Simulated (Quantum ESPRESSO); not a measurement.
# Moments of FeBiO3 from a parallel start

Wanted: the size of the moments of FeBiO3 in the parallel state.

Main program and level: Quantum ESPRESSO 7.5; PBE with U = 4.5 eV on Fe d (ortho-atomic projectors); plane waves with GBRV 1.5 PBE potentials, no spin-orbit coupling.

### Step 1. The starting structure

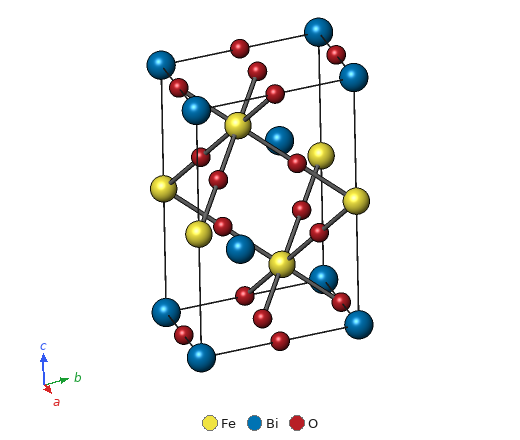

Start, viewed slightly off an axis; iron yellow, bismuth blue, oxygen red. This picture shows the conventional cell, with its axes. Some periodic images of atoms are drawn too.

The cell comes from the Crystallography Open Database.

### Step 2. Run 1, typed as ferro +

The signs are those of the starting moments on the seeded atoms, the atoms that are given a moment.

pw.in reads:

```
&CONTROL
  calculation = 'scf'
  prefix = 'pwscf'
  outdir = './tmp'
  pseudo_dir = './pseudo'
  disk_io = 'nowf'
/
&SYSTEM
  ibrav = 0
  nat = 5
  ntyp = 3
  ecutwfc = 40
  ecutrho = 280
  nbnd = 36
  occupations = 'smearing'
  smearing = 'fd'
  degauss = 0.00734986
  nspin = 2
  starting_magnetization(1) = 0.25
  starting_magnetization(2) = 0
  starting_magnetization(3) = 0
/
&ELECTRONS
  conv_thr = 1d-08
  electron_maxstep = 150
  mixing_beta = 0.3
/
ATOMIC_SPECIES
Fe     55.8450 fe_pbe_v1.5.uspp.F.UPF
Bi    208.9804 bi_pbe_v1.uspp.F.UPF
O      15.9990 o_pbe_v1.2.uspp.F.UPF
CELL_PARAMETERS angstrom
   2.7847143978    1.6077556072    2.2975621059
  -2.7847143978    1.6077556072    2.2975621059
   0.0000000000   -3.2155112143    2.2975621059
ATOMIC_POSITIONS crystal
Fe      0.5000000000    0.5000000000    0.5000000000
Bi      0.0000000000    0.0000000000    0.0000000000
O       0.0000000000    0.5000000000    0.5000000000
O       0.5000000000    0.0000000000    0.5000000000
O       0.5000000000    0.5000000000    0.0000000000
K_POINTS automatic
6 6 6 0 0 0
HUBBARD {ortho-atomic}
U Fe-3d 4.5000
```

Run with:

```sh
$ OMP_NUM_THREADS=1 mpirun -n 2 pw.x -nk 2 -in pw.in > pw.out
```

Output:

```text
Program PWSCF v.7.5 starts

     Message from routine setup:
     using ibrav=0 with symmetry is DISCOURAGED, use correct ibrav instead

     K-points division:     npool     =       2
     Subspace diagonalization in iterative solution of the eigenvalue problem:

     G-vector sticks info
     --------------------
     sticks:   dense  smooth     PW     G-vecs:    dense   smooth      PW
     Sum        1237     709    221                32891    14159    2493

     Using Slab Decomposition

     bravais-lattice index     =            0
     lattice parameter (alat)  =       7.4682  a.u.
     unit-cell volume          =     416.5008 (a.u.)^3
     number of atoms/cell      =            5
     number of atomic types    =            3
     number of electrons       =        49.00
     number of Kohn-Sham states=           36
     kinetic-energy cutoff     =      40.0000  Ry
     charge density cutoff     =     280.0000  Ry
     scf convergence threshold =      1.0E-08
     mixing beta               =       0.3000
     number of iterations used =            8  plain     mixing
     Exchange-correlation= SLA  PW   PBE  PBE
                           (   1   4   3   4   0   0   0)
     Hubbard projectors: ortho-atomic
     Hubbard parameters of DFT+U (Dudarev formulation) in eV:
     U(Fe-3d) =  4.5000

     Internal variables: lda_plus_u =T, lda_plus_u_kind = 0

     Internal variables: orbital_resolved =F, hub_pot_fix =F, apply_U = F

     celldm(1)=   7.468198  celldm(2)=   0.000000  celldm(3)=   0.000000
     celldm(4)=   0.000000  celldm(5)=   0.000000  celldm(6)=   0.000000

     crystal axes: (cart. coord. in units of alat)
               a(1) = (   0.704634   0.406821   0.581367 )
               a(2) = (  -0.704634   0.406821   0.581367 )
               a(3) = (   0.000000  -0.813642   0.581367 )

     reciprocal axes: (cart. coord. in units 2 pi/alat)
               b(1) = (  0.709588  0.409681  0.573361 )
               b(2) = ( -0.709588  0.409681  0.573361 )
               b(3) = (  0.000000 -0.819362  0.573361 )

     PseudoPot. # 1 for Fe read from file:
     fe_pbe_v1.5.uspp.F.UPF
     Pseudo is Ultrasoft + core correction, Zval = 16.0
     Generated by new atomic code, or converted to UPF format
     Using radial grid of  861 points,  6 beta functions with:
                l(1) =   0
                l(2) =   0
                l(3) =   1
                l(4) =   1
                l(5) =   2
                l(6) =   2
     Q(r) pseudized with  8 coefficients,  rinner =    1.000   1.000   1.000
                                                       1.000   1.000

     PseudoPot. # 2 for Bi read from file:
     bi_pbe_v1.uspp.F.UPF
     Pseudo is Ultrasoft + core correction, Zval = 15.0
     Generated by new atomic code, or converted to UPF format
     Using radial grid of  899 points,  6 beta functions with:
                l(1) =   0
                l(2) =   0
                l(3) =   1
                l(4) =   1
                l(5) =   2
                l(6) =   2
     Q(r) pseudized with  6 coefficients,  rinner =    1.000   1.000   1.000
                                                       1.000   1.000

     PseudoPot. # 3 for O  read from file:
     o_pbe_v1.2.uspp.F.UPF
     Pseudo is Ultrasoft + core correction, Zval =  6.0
     Generated by new atomic code, or converted to UPF format
     Using radial grid of  737 points,  5 beta functions with:
                l(1) =   0
                l(2) =   0
                l(3) =   1
                l(4) =   1
                l(5) =   2
     Q(r) pseudized with  8 coefficients,  rinner =    0.900   0.900   0.900
                                                       0.900   0.900

     atomic species   valence    mass     pseudopotential
     Fe               16.00    55.84500     Fe( 1.00)
     Bi               15.00   208.98040     Bi( 1.00)
     O                 6.00    15.99900     O ( 1.00)

     Starting magnetic structure
     atomic species   magnetization
     Fe              0.250
     Bi              0.000
     O               0.000

     12 Sym. Ops., with inversion, found

   Cartesian axes

     site n.     atom                  positions (alat units)
         1        Fe     tau(   1) = (   0.0000000   0.0000000   0.8720504  )
         2        Bi     tau(   2) = (   0.0000000   0.0000000   0.0000000  )
         3        O      tau(   3) = (  -0.3523171  -0.2034104   0.5813669  )
         4        O      tau(   4) = (   0.3523171  -0.2034104   0.5813669  )
         5        O      tau(   5) = (   0.0000000   0.4068208   0.5813669  )

     number of k points=    32  Fermi-Dirac smearing, width (Ry)=  0.0073
                       cart. coord. in units 2pi/alat
        k(    1) = (   0.0000000   0.0000000   0.0000000), wk =   0.0046296
        k(    2) = (   0.0000000  -0.1365603   0.0955602), wk =   0.0277778
        k(    3) = (   0.0000000  -0.2731206   0.1911205), wk =   0.0277778
        k(    4) = (  -0.0000000   0.4096808  -0.2866807), wk =   0.0138889
        k(    5) = (  -0.1182647  -0.0682801   0.1911205), wk =   0.0277778
        [... 27 further k-points ...]

     Dense  grid:    32891 G-vectors     FFT dimensions: (  40,  40,  40)

     Smooth grid:    14159 G-vectors     FFT dimensions: (  32,  32,  32)

     Check: negative core charge=   -0.000020
     Generating pointlists ...
     new r_m :   0.2062 (alat units)  1.5403 (a.u.) for type    1
     new r_m :   0.2907 (alat units)  2.1707 (a.u.) for type    2
     new r_m :   0.2062 (alat units)  1.5403 (a.u.) for type    3

     Initial potential from superposition of free atoms

     starting charge      46.9999, renormalised to      49.0000

     negative rho (up, down):  2.272E-02 2.272E-02

     STARTING HUBBARD OCCUPATIONS:

     =================== HUBBARD OCCUPATIONS ===================
     ------------------------ ATOM    1 ------------------------
     Tr[ns(  1)] (up, down, total) =   5.00000  0.00000  5.00000
     Atomic magnetic moment for atom   1 =   5.00000
     [... lines left out ...]
     Number of occupied Hubbard levels =    5.0000

     Atomic wfc used for Hubbard projectors are orthogonalized

     Starting wfcs are   34 randomized atomic wfcs +    2 random wfcs

     Self-consistent Calculation

     iteration #  1     ecut=    40.00 Ry     beta= 0.30
     Davidson diagonalization with overlap
     ethr =  1.00E-02,  avg # of iterations =  5.2

     =================== HUBBARD OCCUPATIONS ===================
     ------------------------ ATOM    1 ------------------------
     Tr[ns(  1)] (up, down, total) =   4.89901  0.28143  5.18044
     Atomic magnetic moment for atom   1 =   4.61758
     [... lines left out ...]
     Number of occupied Hubbard levels =    5.1804

     negative rho (up, down):  2.144E-02 2.142E-02

     total energy              =    -532.02470512 Ry
     estimated scf accuracy    <       1.89308042 Ry

     total magnetization       =     4.94 Bohr mag/cell
     absolute magnetization    =     4.94 Bohr mag/cell

     iteration #  2     ecut=    40.00 Ry     beta= 0.30
     Davidson diagonalization with overlap
     ethr =  3.86E-03,  avg # of iterations =  1.7

     negative rho (up, down):  2.110E-02 2.104E-02

     total energy              =    -532.30409409 Ry
     estimated scf accuracy    <       0.17952482 Ry

     total magnetization       =     4.87 Bohr mag/cell
     absolute magnetization    =     4.87 Bohr mag/cell

     iteration #  3     ecut=    40.00 Ry     beta= 0.30
     Davidson diagonalization with overlap
     ethr =  3.66E-04,  avg # of iterations =  2.6

     negative rho (up, down):  2.076E-02 2.065E-02

     total energy              =    -532.30328335 Ry
     estimated scf accuracy    <       0.05353993 Ry

     total magnetization       =     4.94 Bohr mag/cell
     absolute magnetization    =     4.95 Bohr mag/cell

     [... further iterations left out ...]

     iteration #  8     ecut=    40.00 Ry     beta= 0.30
     Davidson diagonalization with overlap
     ethr =  9.09E-08,  avg # of iterations =  2.0

     negative rho (up, down):  2.078E-02 2.072E-02

     total energy              =    -532.31337028 Ry
     estimated scf accuracy    <       0.00000320 Ry

     total magnetization       =     4.96 Bohr mag/cell
     absolute magnetization    =     4.96 Bohr mag/cell

     iteration #  9     ecut=    40.00 Ry     beta= 0.30
     Davidson diagonalization with overlap
     ethr =  6.52E-09,  avg # of iterations =  2.8

     negative rho (up, down):  2.078E-02 2.073E-02

     total energy              =    -532.31337148 Ry
     estimated scf accuracy    <       0.00000062 Ry

     total magnetization       =     4.96 Bohr mag/cell
     absolute magnetization    =     4.96 Bohr mag/cell

     iteration # 10     ecut=    40.00 Ry     beta= 0.30
     Davidson diagonalization with overlap
     ethr =  1.26E-09,  avg # of iterations =  2.3

     negative rho (up, down):  2.078E-02 2.073E-02

     total energy              =    -532.31337190 Ry
     estimated scf accuracy    <       0.00000007 Ry

     total magnetization       =     4.96 Bohr mag/cell
     absolute magnetization    =     4.96 Bohr mag/cell

     iteration # 11     ecut=    40.00 Ry     beta= 0.30
     Davidson diagonalization with overlap
     ethr =  1.35E-10,  avg # of iterations =  2.5

     negative rho (up, down):  2.078E-02 2.073E-02

     Magnetic moment per site  (integrated on atomic sphere of radius R)
     atom   1 (R=0.206)  charge= 12.9395  magn=  3.9957
     atom   2 (R=0.291)  charge= 11.7660  magn=  0.0073
     atom   3 (R=0.206)  charge=  5.3987  magn=  0.1810
     atom   4 (R=0.206)  charge=  5.3987  magn=  0.1810
     atom   5 (R=0.206)  charge=  5.3987  magn=  0.1810

     End of self-consistent calculation

     =================== HUBBARD OCCUPATIONS ===================
     ------------------------ ATOM    1 ------------------------
     Tr[ns(  1)] (up, down, total) =   4.97428  0.69425  5.66854
     Atomic magnetic moment for atom   1 =   4.28003
     [... lines left out ...]
     Number of occupied Hubbard levels =    5.6685

     [... lines left out ...]
     the Fermi energy is    12.7908 ev

!    total energy              =    -532.31337202 Ry
     estimated scf accuracy    <          1.0E-08 Ry
     smearing contrib. (-TS)   =      -0.00094519 Ry
     internal energy E=F+TS    =    -532.31242683 Ry

     The total energy is F=E-TS. E is the sum of the following terms:
     one-electron contribution =    -212.02545952 Ry
     hartree contribution      =     137.04531512 Ry
     xc contribution           =    -115.74346344 Ry
     ewald contribution        =    -341.68799938 Ry
     Hubbard energy            =       0.09918038 Ry

     total magnetization       =     4.96 Bohr mag/cell
     absolute magnetization    =     4.96 Bohr mag/cell

     convergence has been achieved in  11 iterations

=------------------------------------------------------------------------------=
   JOB DONE.
=------------------------------------------------------------------------------=
```

Elapsed: 30 s, on 2 MPI ranks of Intel Xeon Platinum 8559C (Emerald Rapids), shared host; peak memory 0.32 GiB.

Spin moment in the atom's sphere by atom:

```
atom  spin moment in the atom's sphere (μB)
 Fe1                                   4.00
 Bi2                                   0.01
  O3                                   0.18
  O4                                   0.18
  O5                                   0.18
```

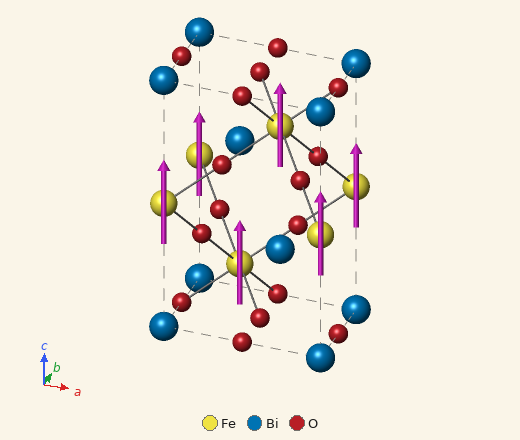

Spin moment in the atom's sphere as arrows, the longest 4.00 μB. Up and down stand for the sign. Arrows give size and sign along the axis of quantisation, drawn up and down the page. Some periodic images of atoms are drawn too.

Read from the output:

```yaml
smearing_term_ts: 0.01286 eV
magnetization: 4.958 μB
absolute_magnetization: 4.963 μB
final_state: ferromagnetic
```

[end of part 1 of 2]

[Logs and program files are shortened in this print: banners, set-up blocks, solver, clock and traceback lines can be left out without a mark of their own.]

[Logs are printed without paths, hosts, clocks, repeated set-up lines and the standing remarks that a program may print on its own settings, such as how far it seeks lower states.]

[Hosts, paths, dates, database ids (printed as entryN), source tags and the programs' standing remarks are cut or masked in the printed files.]

[Where a cell is said to come from a database of computed structures, the database is the Materials Project.]
